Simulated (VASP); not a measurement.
# Core-hole spectrum of SiC, part 2 of 5

Aim: an X-ray absorption edge of SiC by the supercell core-hole method. The cell has space group P6_3mc, a computed entry that need not be the common form of this compound. The start is a computed cell from the Materials Project.

VASP 6.6.1, plane waves and PAW; the level of theory is named at each step.

So far. Step 2 (Relaxation): At PBE, with these data sets, the largest force is down to 0.0039 eV/Å.

**3. Supercell without a hole**

This step: r2SCAN; plane waves and PAW (Si, Si, C) (VASP 6.6.1).

System of this step: SiC. The cell holds 72 atoms: 36 Si and 36 C. Its edges and angles: a = 9.227 Å, b = 9.227 Å, c = 10.071 Å, α = 90.0°, β = 90.0°, γ = 120.0°. It derives from SiC, repeated 3×3×1. Nearest the centre at fractional (0.000, 0.000, 0.188): Si1 at 0.00 Å, C57 at 1.88 Å, C55 at 1.88 Å, C63 at 1.88 Å, C37 at 1.89 Å, Si2 at 3.08 Å, Si3 at 3.08 Å, Si4 at 3.08 Å.

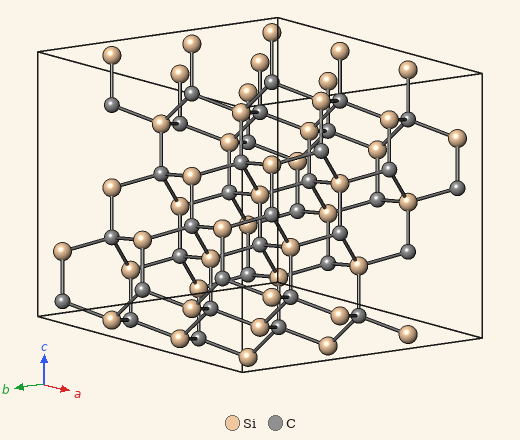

The cell of this step (silicon light orange, carbon grey). Some periodic images of atoms are drawn too.

The cell without a hole gives, with ICORELEVEL = 1, the Kohn-Sham core levels of the initial state. It is a supercell, which puts a hole 9.2 Å from its nearest image.

The input, INCAR:

```
SYSTEM = SiC
PREC = Accurate
ENCUT = 400
EDIFF = 1E-05
NELM = 100
ISMEAR = 0
SIGMA = 0.05
LREAL = Auto
ALGO = Normal
METAGGA = R2SCAN
LASPH = .TRUE.
NBANDS = 200
LWAVE = .FALSE.
LCHARG = .FALSE.
NCORE = 8
ICORELEVEL = 1
```

The input, POSCAR:

```
SiC
1.0
    9.2270824491      0.0000000000      0.0000000000
   -4.6135412244      7.9908878037      0.0000000000
    0.0000000000      0.0000000000     10.0706464800
Si Si C
1 35 36
Direct
    0.0000000000      0.0000000000      0.1878943800
    0.0000000000      0.3333333333      0.1878943800
    0.0000000000      0.6666666667      0.1878943800
    0.3333333333      0.0000000000      0.1878943800
    0.3333333333      0.3333333333      0.1878943800
    0.3333333333      0.6666666667      0.1878943800
    0.6666666667      0.0000000000      0.1878943800
    0.6666666667      0.3333333333      0.1878943800
    0.6666666667      0.6666666667      0.1878943800
    0.0000000000      0.0000000000      0.6878943800
    0.0000000000      0.3333333333      0.6878943800
    0.0000000000      0.6666666667      0.6878943800
    0.3333333333      0.0000000000      0.6878943800
    0.3333333333      0.3333333333      0.6878943800
    0.3333333333      0.6666666667      0.6878943800
    0.6666666667      0.0000000000      0.6878943800
    0.6666666667      0.3333333333      0.6878943800
    0.6666666667      0.6666666667      0.6878943800
    0.1111111111      0.2222222222      0.4378419800
    0.1111111111      0.5555555556      0.4378419800
    0.1111111111      0.8888888889      0.4378419800
    0.4444444444      0.2222222222      0.4378419800
    0.4444444444      0.5555555556      0.4378419800
    0.4444444444      0.8888888889      0.4378419800
    0.7777777778      0.2222222222      0.4378419800
    0.7777777778      0.5555555556      0.4378419800
    0.7777777778      0.8888888889      0.4378419800
    0.2222222222      0.1111111111      0.9378419800
    0.2222222222      0.4444444444      0.9378419800
    0.2222222222      0.7777777778      0.9378419800
    0.5555555556      0.1111111111      0.9378419800
    0.5555555556      0.4444444444      0.9378419800
    0.5555555556      0.7777777778      0.9378419800
    0.8888888889      0.1111111111      0.9378419800
    0.8888888889      0.4444444444      0.9378419800
    0.8888888889      0.7777777778      0.9378419800
    0.0000000000      0.0000000000      0.0004600500
    0.0000000000      0.3333333333      0.0004600500
    0.0000000000      0.6666666667      0.0004600500
    0.3333333333      0.0000000000      0.0004600500
    0.3333333333      0.3333333333      0.0004600500
    0.3333333333      0.6666666667      0.0004600500
    0.6666666667      0.0000000000      0.0004600500
    0.6666666667      0.3333333333      0.0004600500
    0.6666666667      0.6666666667      0.0004600500
    0.0000000000      0.0000000000      0.5004600500
    0.0000000000      0.3333333333      0.5004600500
    0.0000000000      0.6666666667      0.5004600500
    0.3333333333      0.0000000000      0.5004600500
    0.3333333333      0.3333333333      0.5004600500
    0.3333333333      0.6666666667      0.5004600500
    0.6666666667      0.0000000000      0.5004600500
    0.6666666667      0.3333333333      0.5004600500
    0.6666666667      0.6666666667      0.5004600500
    0.1111111111      0.2222222222      0.2498025900
    0.1111111111      0.5555555556      0.2498025900
    0.1111111111      0.8888888889      0.2498025900
    0.4444444444      0.2222222222      0.2498025900
    0.4444444444      0.5555555556      0.2498025900
    0.4444444444      0.8888888889      0.2498025900
    0.7777777778      0.2222222222      0.2498025900
    0.7777777778      0.5555555556      0.2498025900
    0.7777777778      0.8888888889      0.2498025900
    0.2222222222      0.1111111111      0.7498025900
    0.2222222222      0.4444444444      0.7498025900
    0.2222222222      0.7777777778      0.7498025900
    0.5555555556      0.1111111111      0.7498025900
    0.5555555556      0.4444444444      0.7498025900
    0.5555555556      0.7777777778      0.7498025900
    0.8888888889      0.1111111111      0.7498025900
    0.8888888889      0.4444444444      0.7498025900
    0.8888888889      0.7777777778      0.7498025900
```

The input, KPOINTS:

```
Automatic mesh
0
Gamma
2 2 2
0 0 0
```

Potentials, in the order of the species: Si, Si and C (PBE family, release 64).

Launch:

```console
mpirun -np 8 vasp_std
```

The log of the run:

```text
[banner, memory and clock lines left out]
running    8 mpi-ranks, on    1 nodes
 distrk:  each k-point on    8 cores,    1 groups
 distr:  one band on    8 cores,    1 groups

 POSCAR found type information on POSCAR SiSiC
 POSCAR found :  3 types and      72 ions
 [... a notice as in an earlier step ...]

|                                                                             |
|               ----> ADVICE to this user running VASP <----                  |
|                                                                             |
|     You enforced a specific xc type in the INCAR file but a different       |
|     [... a line on the potential file left out ...]
|     I HOPE YOU KNOW WHAT YOU ARE DOING!                                     |
|                                                                             |

 LDA part: xc-table for (None), standard interpolation
 POSCAR, INCAR and KPOINTS ok, starting setup
 FFT: planning ... GRIDC
 FFT: planning ... GRID_SOFT
 FFT: planning ... GRID
 WAVECAR not read
 entering main loop
       N       E                     dE             d eps       ncg     rms          rms(c)
DAV:   1     0.554475398858E+03    0.55448E+03   -0.11536E+05  1600   0.109E+03
DAV:   2    -0.718807413898E+03   -0.12733E+04   -0.11986E+04  1968   0.220E+02
DAV:   3    -0.802093591945E+03   -0.83286E+02   -0.82493E+02  1968   0.536E+01
DAV:   4    -0.803719937445E+03   -0.16263E+01   -0.16202E+01  1968   0.816E+00
DAV:   5    -0.803760201686E+03   -0.40264E-01   -0.40210E-01  1920   0.122E+00    0.552E+01
DAV:   6    -0.694471051773E+03    0.10929E+03   -0.16079E+02  1832   0.206E+01    0.310E+01
DAV:   7    -0.695543912352E+03   -0.10729E+01   -0.22972E+01  2008   0.801E+00    0.139E+01
DAV:   8    -0.695893149106E+03   -0.34924E+00   -0.76160E-01  1792   0.188E+00    0.241E+00
DAV:   9    -0.695913747460E+03   -0.20598E-01   -0.83834E-02  1888   0.621E-01    0.680E-01
DAV:  10    -0.695915425811E+03   -0.16784E-02   -0.38649E-03  1920   0.122E-01    0.162E-01
DAV:  11    -0.695915596456E+03   -0.17064E-03   -0.62745E-04  1832   0.575E-02    0.319E-02
DAV:  12    -0.695915603782E+03   -0.73267E-05   -0.41949E-05  1832   0.139E-02
   1 F= -.69591560E+03 E0= -.69591560E+03  d E =-.209816E-13
```

Elapsed: 97 s, on 8 MPI ranks of AMD EPYC 9R45, shared host; peak memory 1.9 GiB.

Parts of OUTCAR (step 3):

```text
  LATTYP: Found a hexagonal cell.
 ALAT       =     9.2270824491
 C/A-ratio  =     1.0914226177

 Subroutine GETGRP returns: Found  6 space group operations
 (whereof  6 operations were pure point group operations)

The static configuration has the point symmetry C_3v.

 Found      4 irreducible k-points:

   k-points           NKPTS =      4   k-points in BZ     NKDIM =      4   number of bands    NBANDS=    200

   dimension x,y,z NGX =    60 NGY =   60 NGZ =   70
   dimension x,y,z NGXF=   120 NGYF=  120 NGZF=  140

   ENCUT  =  400.0 eV  29.40 Ry    5.42 a.u.  15.05 15.05 16.42*2*pi/ulx,y,z

   NELECT =     288.0000    total number of electrons

 the core state eigenenergies are
   1-  1s  -1798.2145  2s   -133.1506  2p    -88.7785
   2-  1s  -1798.2145  2s   -133.1506  2p    -88.7785
   3-  1s  -1798.2145  2s   -133.1506  2p    -88.7785
   4-  1s  -1798.2145  2s   -133.1506  2p    -88.7785
   5-  1s  -1798.2145  2s   -133.1506  2p    -88.7785
   6-  1s  -1798.2145  2s   -133.1506  2p    -88.7785
   7-  1s  -1798.2145  2s   -133.1506  2p    -88.7785
   8-  1s  -1798.2145  2s   -133.1506  2p    -88.7785
   9-  1s  -1798.2145  2s   -133.1506  2p    -88.7785
  10-  1s  -1798.2145  2s   -133.1506  2p    -88.7785
  11-  1s  -1798.2145  2s   -133.1506  2p    -88.7785
  12-  1s  -1798.2145  2s   -133.1506  2p    -88.7785
  13-  1s  -1798.2145  2s   -133.1506  2p    -88.7785
  14-  1s  -1798.2145  2s   -133.1506  2p    -88.7785
  15-  1s  -1798.2146  2s   -133.1506  2p    -88.7785
  16-  1s  -1798.2145  2s   -133.1506  2p    -88.7785
  17-  1s  -1798.2145  2s   -133.1506  2p    -88.7785
  18-  1s  -1798.2145  2s   -133.1506  2p    -88.7785
  19-  1s  -1798.2465  2s   -133.1880  2p    -88.8156
  20-  1s  -1798.2465  2s   -133.1880  2p    -88.8156
  21-  1s  -1798.2465  2s   -133.1880  2p    -88.8156
  22-  1s  -1798.2465  2s   -133.1880  2p    -88.8156
  23-  1s  -1798.2465  2s   -133.1880  2p    -88.8156
  24-  1s  -1798.2465  2s   -133.1880  2p    -88.8156
  25-  1s  -1798.2465  2s   -133.1880  2p    -88.8156
  26-  1s  -1798.2465  2s   -133.1880  2p    -88.8156
  27-  1s  -1798.2465  2s   -133.1880  2p    -88.8156
  28-  1s  -1798.2465  2s   -133.1880  2p    -88.8156
  29-  1s  -1798.2465  2s   -133.1880  2p    -88.8156
  30-  1s  -1798.2465  2s   -133.1880  2p    -88.8156
  31-  1s  -1798.2465  2s   -133.1880  2p    -88.8156
  32-  1s  -1798.2465  2s   -133.1880  2p    -88.8156
  33-  1s  -1798.2465  2s   -133.1880  2p    -88.8156
  34-  1s  -1798.2465  2s   -133.1880  2p    -88.8156
  35-  1s  -1798.2465  2s   -133.1880  2p    -88.8156
  36-  1s  -1798.2465  2s   -133.1880  2p    -88.8156
  37-  1s   -264.8488
  38-  1s   -264.8486
  39-  1s   -264.8486
[...]
71-  1s   -264.7810
  72-  1s   -264.7809

 E-fermi :   8.3525

 k-point     1 :       0.0000    0.0000    0.0000
  band No.  band energies     occupation
    ...
    140       7.4798      2.00000
    141       7.4798      2.00000
    142       8.0421      2.00000
    143       8.0949      2.00000
    144       8.0949      2.00000
    145      11.5375      0.00000
    146      11.5375      0.00000
    147      11.5375      0.00000
    148      11.5375      0.00000
    149      11.5375      0.00000
    ...

 k-point     2 :       0.5000    0.0000    0.0000
  band No.  band energies     occupation
    ...
    140       7.1243      2.00000
    141       7.6941      2.00000
    142       7.6941      2.00000
    143       7.8329      2.00000
    144       7.8330      2.00000
    145      10.6998      0.00000
    146      10.8629      0.00000
    147      11.8311      0.00000
    148      11.8311      0.00000
    149      11.8311      0.00000
    ...

  Total       -3.1880935     -3.1880935     -3.6412154     -0.0000000      0.0000000      0.0000000
  in kB       -6.8789926     -6.8789926     -7.8567000     -0.0000000      0.0000000      0.0000000
  external PRESSURE =      -7.2048951 kB  Pullay stress =       0.0000000 kB

  energy-cutoff  :      400.00
  volume of cell :      742.53
      direct lattice vectors                 reciprocal lattice vectors
     9.227082449  0.000000000  0.000000000     0.108376619  0.062571270  0.000000000
    -4.613541224  7.990887804  0.000000000     0.000000000  0.125142540  0.000000000
     0.000000000  0.000000000 10.070646480     0.000000000  0.000000000  0.099298491

 POSITION                                       TOTAL-FORCE (eV/Angst)
 -----------------------------------------------------------------------------------
      0.00000      0.00000      1.89222         0.000000      0.000000      0.001501
     -1.53785      2.66363      1.89222        -0.000003      0.000009      0.001524
     -3.07569      5.32726      1.89222         0.000007     -0.000007      0.001524
      3.07569      0.00000      1.89222         0.000009     -0.000002      0.001524
      1.53785      2.66363      1.89222         0.000003      0.000009      0.001524
     -0.00000      5.32726      1.89222         0.000000      0.000000      0.001547
      6.15139      0.00000      1.89222        -0.000009     -0.000002      0.001524
      4.61354      2.66363      1.89222         0.000000      0.000000      0.001510
      3.07569      5.32726      1.89222        -0.000007     -0.000007      0.001524
      0.00000      0.00000      6.92754         0.000000      0.000000      0.001512
     -1.53785      2.66363      6.92754         0.000005      0.000012      0.001524
     -3.07569      5.32726      6.92754         0.000013     -0.000001      0.001524
      3.07569      0.00000      6.92754         0.000008     -0.000011      0.001524
      1.53785      2.66363      6.92754        -0.000005      0.000012      0.001524
     -0.00000      5.32726      6.92754         0.000000      0.000000      0.001553
      6.15139      0.00000      6.92754        -0.000008     -0.000011      0.001524
      4.61354      2.66363      6.92754         0.000000      0.000000      0.001511
      3.07569      5.32726      6.92754        -0.000013     -0.000001      0.001524
      0.00000      1.77575      4.40935         0.000000      0.000003      0.005725
     -1.53785      4.43938      4.40935        -0.000009     -0.000005      0.005712
     -3.07569      7.10301      4.40935         0.000002     -0.000001      0.005725
      3.07569      1.77575      4.40935         0.000018      0.000011      0.005723
      1.53785      4.43938      4.40935         0.000009     -0.000005      0.005712
     -0.00000      7.10301      4.40935         0.000000      0.000010      0.005712
      6.15139      1.77575      4.40935        -0.000018      0.000011      0.005723
      4.61354      4.43938      4.40935        -0.000000     -0.000021      0.005723
      3.07569      7.10301      4.40935        -0.000002     -0.000001      0.005725
      1.53785      0.88788      9.44468        -0.000014     -0.000008      0.005718
      0.00000      3.55151      9.44468        -0.000000     -0.000002      0.005713
     -1.53785      6.21513      9.44468        -0.000002      0.000001      0.005713
      4.61354      0.88788      9.44468         0.000000      0.000011      0.005715
      3.07569      3.55151      9.44468         0.000010     -0.000006      0.005715
      1.53785      6.21513      9.44468         0.000002      0.000001      0.005713
      7.68924      0.88788      9.44468         0.000014     -0.000008      0.005718
      6.15139      3.55151      9.44468        -0.000010     -0.000006      0.005715
      4.61354      6.21513      9.44468         0.000000      0.000016      0.005718
      0.00000      0.00000      0.00463         0.000000      0.000000     -0.002128
     -1.53785      2.66363      0.00463        -0.000003     -0.000003     -0.002088
[...]
-----------------------------------------------------------------------------------
    total drift:                               -0.000003     -0.000005      0.000938

  FREE ENERGIE OF THE ION-ELECTRON SYSTEM (eV)
  ---------------------------------------------------
  free  energy   TOTEN  =      -695.9156037824 eV

  energy  without entropy=     -695.9156037824  energy(sigma->0) =     -695.91560378

[... 4 further parts left out ...]
```

The PAW data sets were made with PBE, which is usual practice but a small mismatch for other functionals.

This step gave:

```yaml
free_energy_toten: -695.9156 eV
fermi_energy: 8.352 eV
pressure: -0.7205 GPa
```

(Continued in part 3 of 5.)

[Lines on the potential files, build, host, timing and source positions are cut from VASP's logs without a mark.]

[Logs are printed without paths, hosts, clocks, repeated set-up lines and the standing remarks that a program may print on its own settings, such as how far it seeks lower states.]

[Hosts, paths, dates, database ids (printed as entryN), source tags and the programs' standing remarks are cut or masked in the printed files.]
